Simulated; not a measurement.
**Geometry relaxation, with input and output: C2H5OSi (charge +1)**

- system: C2H5OSi, charge +1
- method: RKS PBE0-D4/def2-TZVP

Figures and captions count atoms from 1; the log counts them from 0 in places.

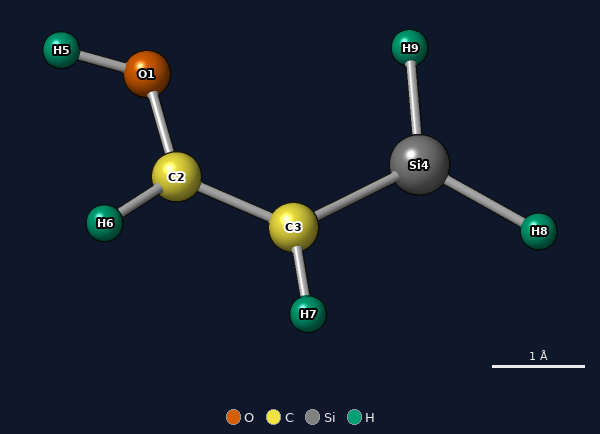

*The starting structure (ball-and-stick view, seen at a tilt; atoms are numbered from 1 in the order of the input).*

Bond lengths as drawn: C–C 1.39 Å, C–H 1.10 to 1.11 Å, C–O 1.31 Å, C–Si 1.78 Å, H–O 0.98 Å and H–Si 1.49 Å.

The input:
```yaml
crystal:
  periodic: [false, false, false]
  atoms:
    - {symbol: O, position_ang: [0.340367, 0.318570, -1.686677]}
    - {symbol: C, position_ang: [0.184395, 1.029059, -0.594507]}
    - {symbol: C, position_ang: [-0.274316, 0.468457, 0.592811]}
    - {symbol: Si, position_ang: [-0.705978, -1.238614, 0.844854]}
    - {symbol: H, position_ang: [0.671520, 0.855058, -2.439071]}
    - {symbol: H, position_ang: [0.434343, 2.107524, -0.641644]}
    - {symbol: H, position_ang: [-0.368562, 1.158785, 1.447844]}
    - {symbol: H, position_ang: [-1.178491, -1.667451, 2.188046]}
    - {symbol: H, position_ang: [-0.605874, -2.251784, -0.241483]}
basis:
  gaussian: {orbitals: def2-TZVP}
total_charge: 1
hamiltonian: {xc: pbe0, dispersion: d4}
relax: {f_tol: 0.005, max_steps: 200}
```

Launched with:
```bash
dft run in.yaml --threads 2 --pin off --events-out ev --progress --plain --max-ram 4352MiB
```

Output:
```
Functional definition: PBE0
  name "PBE0"
  cite "Adamo & Barone, J. Chem. Phys. 110, 6158 (1999) doi:10.1063/1.478522"
  cite "Perdew, Burke & Ernzerhof, Phys. Rev. Lett. 77, 3865 (1996) doi:10.1103/PhysRevLett.77.3865"
  parent pbe
  parameter a = 0.25
  parameter kappa = 0.804
  parameter beta = 0.06672455060314922
  exchange = (1 - a)*pbe_x(kappa = kappa, mu = beta*pi^2/3) + a*exact_x
  correlation = pbe_c(beta = beta)
999 factors; their error is unknown
mean field evaluation 1: about -12051.6404 eV, gradient 8.1e1 eV
mean field evaluation 2: about -12017.1654 eV, gradient 1.3e2 eV
mean field evaluation 4: about -12064.6732 eV, gradient 1.5e1 eV
mean field evaluation 8: about -12065.1636 eV, gradient 1.1e-1 eV
mean field evaluation 16: about -12065.1967 eV, gradient 4.6e-4 eV
mean field -12065.19669466 eV, -443.3878004448 hartree, gradient 3.1e-5 eV, S^2 0.000000; 0 other end points of the search recorded, 0 dependent functions left out
the calculation of the forces begins
reference -12065.19672465 eV, -443.3878015470 hartree; 19, 19 occupied and 141, 141 virtual orbitals, 999 factors
relax step   1: F+E_penalty+E_count = -12065.31939310 eV  Δ(F+E_penalty+E_count) = +0.000e0 eV  max|allowed force component| = 6.872e-1 eV/Å  Δτ_max = 0.0000 Å  (29 SCF iters, accepted)
these checks for a lower state are left out or cut short: starts, cluster_reference, orbital_swaps, neighbouring_geometries, increment
999 factors; their error is unknown
mean field -12065.23697843 eV, -443.3892808461 hartree, gradient 8.2e-6 eV, S^2 0.000000; 0 other end points of the search recorded, 0 dependent functions left out
the calculation of the forces begins
reference -12065.23700829 eV, -443.3892819435 hartree; 19, 19 occupied and 141, 141 virtual orbitals, 999 factors
relax step   2: F+E_penalty+E_count = -12065.36046145 eV  Δ(F+E_penalty+E_count) = -4.107e-2 eV  max|allowed force component| = 2.357e-1 eV/Å  Δτ_max = 0.0323 Å  (33 SCF iters, accepted)
these checks for a lower state are left out or cut short: starts, cluster_reference, orbital_swaps, neighbouring_geometries, increment
999 factors; their error is unknown
mean field evaluation 32: about -12065.2399 eV, gradient 7.9e-6 eV
mean field -12065.23991109 eV, -443.3893886191 hartree, gradient 8.0e-6 eV, S^2 0.000000; 0 other end points of the search recorded, 0 dependent functions left out
the calculation of the forces begins
reference -12065.23994089 eV, -443.3893897144 hartree; 19, 19 occupied and 141, 141 virtual orbitals, 999 factors
relax step   3: F+E_penalty+E_count = -12065.36372566 eV  Δ(F+E_penalty+E_count) = -3.264e-3 eV  max|allowed force component| = 1.288e-1 eV/Å  Δτ_max = 0.0174 Å  (33 SCF iters, accepted)
these checks for a lower state are left out or cut short: starts, cluster_reference, orbital_swaps, neighbouring_geometries, increment
999 factors; their error is unknown
mean field -12065.24012413 eV, -443.3893964484 hartree, gradient 7.9e-6 eV, S^2 0.000000; 0 other end points of the search recorded, 0 dependent functions left out
the calculation of the forces begins
reference -12065.24015393 eV, -443.3893975435 hartree; 19, 19 occupied and 141, 141 virtual orbitals, 999 factors
relax step   4: F+E_penalty+E_count = -12065.36400173 eV  Δ(F+E_penalty+E_count) = -2.761e-4 eV  max|allowed force component| = 9.427e-2 eV/Å  Δτ_max = 0.0142 Å  (33 SCF iters, accepted)
these checks for a lower state are left out or cut short: starts, cluster_reference, orbital_swaps, neighbouring_geometries, increment
999 factors; their error is unknown
mean field -12065.24069872 eV, -443.3894175641 hartree, gradient 7.9e-6 eV, S^2 0.000000; 0 other end points of the search recorded, 0 dependent functions left out
the calculation of the forces begins
reference -12065.24072853 eV, -443.3894186596 hartree; 19, 19 occupied and 141, 141 virtual orbitals, 999 factors
relax step   5: F+E_penalty+E_count = -12065.36458743 eV  Δ(F+E_penalty+E_count) = -5.857e-4 eV  max|allowed force component| = 1.592e-2 eV/Å  Δτ_max = 0.0067 Å  (33 SCF iters, accepted)
these checks for a lower state are left out or cut short: starts, cluster_reference, orbital_swaps, neighbouring_geometries, increment
999 factors; their error is unknown
mean field -12065.24071850 eV, -443.3894182911 hartree, gradient 8.0e-6 eV, S^2 0.000000; 0 other end points of the search recorded, 0 dependent functions left out
the calculation of the forces begins
reference -12065.24074831 eV, -443.3894193865 hartree; 19, 19 occupied and 141, 141 virtual orbitals, 999 factors
relax step   6: F+E_penalty+E_count = -12065.36460305 eV  Δ(F+E_penalty+E_count) = -1.562e-5 eV  max|allowed force component| = 4.323e-3 eV/Å  Δτ_max = 0.0016 Å  (34 SCF iters, accepted)
999 factors; their error is unknown
mean field evaluation 64: about -12063.8709 eV, gradient 2.1e1 eV
```

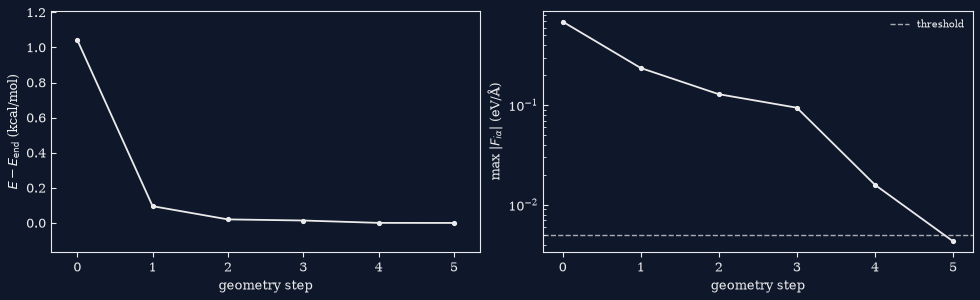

*Progress of the relaxation, step by step (the first geometry is step 0 here and step 1 in the log).*

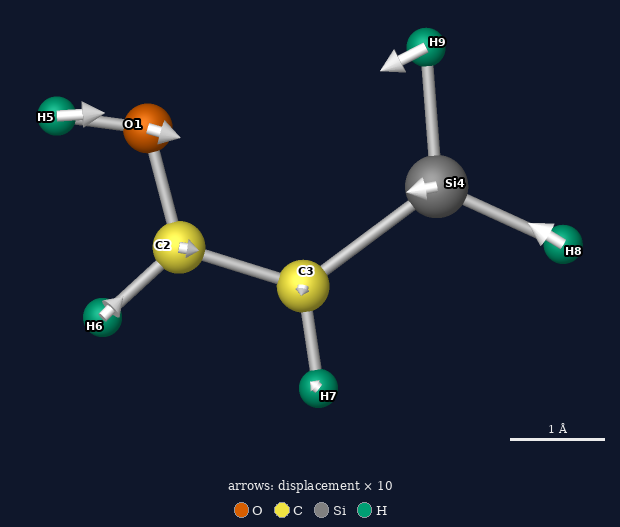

*The starting structure with the displacements as white arrows, magnified 10 times (ball-and-stick view, seen on its broad side). The two geometries are laid on each other by the best rigid fit.*

The largest move after the best rigid fit is that of H9, 0.056 Å. By element the largest moves are H 0.056 Å, O 0.037 Å, Si 0.033 Å, C 0.022 Å. Distances before and after: C3–Si4 1.779 → 1.757 Å, C2–C3 1.391 → 1.370 Å, C2–H6 1.108 → 1.090 Å, C3–H7 1.103 → 1.085 Å. The energy falls by 1.04 kcal/mol in 5 geometry steps. The largest force component goes from 0.69 to 0.0043 eV/Å. (Atoms are counted from 1 in the order of the input.)

```
mean field -12065.24071850 eV, -443.3894182911 hartree, gradient 8.0e-6 eV, S^2 0.000000; 1 other end points of the search recorded, 0 dependent functions left out
the calculation of the forces begins
reference -12065.24074831 eV, -443.3894193865 hartree; 19, 19 occupied and 141, 141 virtual orbitals, 999 factors
Total energy: -12065.36463286 eV, -443.3939720596 hartree
Atom 0 at     0.332452     0.302242    -1.654598 Å, force    -0.000323    -0.001087    -0.000280 eV/Å
Atom 1 at     0.177872     1.017552    -0.577252 Å, force    -0.000601    -0.002366     0.000812 eV/Å
Atom 2 at    -0.271231     0.476880     0.599005 Å, force     0.001362     0.000136    -0.004323 eV/Å
Atom 3 at    -0.694455    -1.212877     0.826975 Å, force    -0.000537    -0.002080     0.000874 eV/Å
Atom 4 at     0.655469     0.818669    -2.405707 Å, force    -0.000371    -0.000032     0.001552 eV/Å
Atom 5 at     0.421496     2.077700    -0.643139 Å, force     0.000277     0.002272     0.000506 eV/Å
Atom 6 at    -0.364635     1.159343     1.436896 Å, force    -0.000237     0.001486     0.001558 eV/Å
Atom 7 at    -1.164456    -1.659793     2.146905 Å, force     0.000249     0.000434    -0.000732 eV/Å
Atom 8 at    -0.595109    -2.200113    -0.258912 Å, force     0.000181     0.001236     0.000033 eV/Å
Dipole moment:     0.024175     0.080602    -0.024975 e Å
```

Trajectory as extended XYZ (Å, eV, eV/Å), 6 frames, from step=1 to step=6:
```
9
Properties=species:S:1:pos:R:3:forces:R:3 step=1 energy=-12065.31939
O     0.3404    0.3186   -1.6867    0.1439   0.6872   0.0087
C     0.1844    1.0291   -0.5945   -0.1288  -0.1898   0.3624
C    -0.2743    0.4685    0.5928    0.1233   0.2222  -0.2480
Si   -0.7060   -1.2386    0.8449    0.1036   0.2918  -0.1362
H     0.6715    0.8551   -2.4391   -0.2312  -0.3667   0.5323
H     0.4343    2.1075   -0.6416   -0.1388  -0.6001  -0.0021
H    -0.3686    1.1588    1.4478    0.0565  -0.3593  -0.4812
H    -1.1785   -1.6675    2.1880    0.0976   0.0923  -0.2785
H    -0.6059   -2.2518   -0.2415   -0.0261   0.2223   0.2426
9
Properties=species:S:1:pos:R:3:forces:R:3 step=2 energy=-12065.36046
O     0.3349    0.3100   -1.6666    0.0729   0.2357  -0.0293
C     0.1828    1.0211   -0.5832   -0.0903  -0.0701   0.1167
C    -0.2705    0.4717    0.5929    0.0157  -0.0025  -0.0326
Si   -0.6986   -1.2245    0.8307    0.0523   0.1755  -0.0336
H     0.6602    0.8376   -2.4144   -0.0662  -0.1291   0.1406
H     0.4241    2.0873   -0.6385   -0.0175  -0.1685  -0.0182
H    -0.3663    1.1554    1.4361    0.0182  -0.1088  -0.1280
H    -1.1684   -1.6529    2.1610    0.0200   0.0095  -0.0715
H    -0.6009   -2.2260   -0.2479   -0.0052   0.0583   0.0560
9
Properties=species:S:1:pos:R:3:forces:R:3 step=3 energy=-12065.36373
O     0.3316    0.3062   -1.6593   -0.0359   0.0303  -0.0006
C     0.1708    1.0194   -0.5814    0.1288  -0.0494   0.0395
C    -0.2740    0.4743    0.5936   -0.0319  -0.0157   0.0148
Si   -0.6932   -1.2158    0.8274   -0.0180   0.0174  -0.0046
H     0.6591    0.8271   -2.4050    0.0004  -0.0063  -0.0248
H     0.4271    2.0768   -0.6378   -0.0423   0.0205  -0.0290
H    -0.3632    1.1533    1.4345   -0.0117   0.0152   0.0061
H    -1.1646   -1.6519    2.1501    0.0062  -0.0106   0.0056
H    -0.5961   -2.2099   -0.2520    0.0044  -0.0014  -0.0069
9
Properties=species:S:1:pos:R:3:forces:R:3 step=4 energy=-12065.36400
O     0.3332    0.3045   -1.6568    0.0203  -0.0257   0.0253
C     0.1836    1.0158   -0.5765   -0.0943   0.0255  -0.0513
C    -0.2694    0.4741    0.5963    0.0113  -0.0114   0.0294
Si   -0.6967   -1.2127    0.8260    0.0138  -0.0323   0.0114
H     0.6547    0.8245   -2.4050    0.0167   0.0128  -0.0395
H     0.4178    2.0774   -0.6417    0.0450   0.0180   0.0039
H    -0.3654    1.1545    1.4344    0.0038   0.0274   0.0263
H    -1.1641   -1.6538    2.1478   -0.0138  -0.0062   0.0111
H    -0.5962   -2.2047   -0.2543   -0.0028  -0.0080  -0.0166
9
Properties=species:S:1:pos:R:3:forces:R:3 step=5 energy=-12065.36459
O     0.3325    0.3023   -1.6542    0.0041   0.0060  -0.0086
C     0.1782    1.0182   -0.5773   -0.0079  -0.0159   0.0102
C    -0.2715    0.4770    0.5984    0.0006  -0.0015  -0.0031
Si   -0.6943   -1.2129    0.8264   -0.0015   0.0007   0.0028
H     0.6556    0.8179   -2.4059   -0.0003   0.0003   0.0033
H     0.4219    2.0783   -0.6421    0.0027   0.0054  -0.0072
H    -0.3657    1.1586    1.4367    0.0015   0.0055   0.0046
H    -1.1631   -1.6590    2.1469   -0.0007  -0.0007   0.0004
H    -0.5962   -2.2008   -0.2588    0.0015   0.0002  -0.0025
9
Properties=species:S:1:pos:R:3:forces:R:3 step=6 energy=-12065.36460
O     0.3325    0.3022   -1.6546   -0.0003  -0.0011  -0.0003
C     0.1779    1.0176   -0.5773   -0.0006  -0.0024   0.0008
C    -0.2712    0.4769    0.5990    0.0014   0.0001  -0.0043
Si   -0.6945   -1.2129    0.8270   -0.0005  -0.0021   0.0009
H     0.6555    0.8187   -2.4057   -0.0004   0.0000   0.0016
H     0.4215    2.0777   -0.6431    0.0003   0.0023   0.0005
H    -0.3646    1.1593    1.4369   -0.0002   0.0015   0.0016
H    -1.1645   -1.6598    2.1469    0.0002   0.0004  -0.0007
H    -0.5951   -2.2001   -0.2589    0.0002   0.0012   0.0000
```

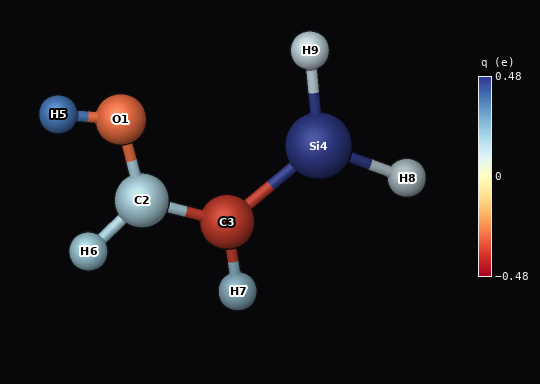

*Mulliken charges, as the colour of each atom (ball-and-stick view, seen at a tilt; atoms are numbered from 1 in the order of the input).*

By element: O −0.28, C −0.35 to +0.17, Si +0.46 and H +0.11 to +0.38 e.

Summary:

```csv
quantity,value
outcome,converged
total energy,−12065.3646 eV
mean-field energy,−12065.2407 eV
dispersion energy,−0.1239 eV
SCF solution under orbital rotations,stable
largest force (length of the vector) at the end,0.005 eV/Å
hardware,"2 threads of Arm Neoverse V1, 95 GiB of memory available, shared host"
wall time,26 s (CPU time 49 s)
peak memory,0.32 GiB
```
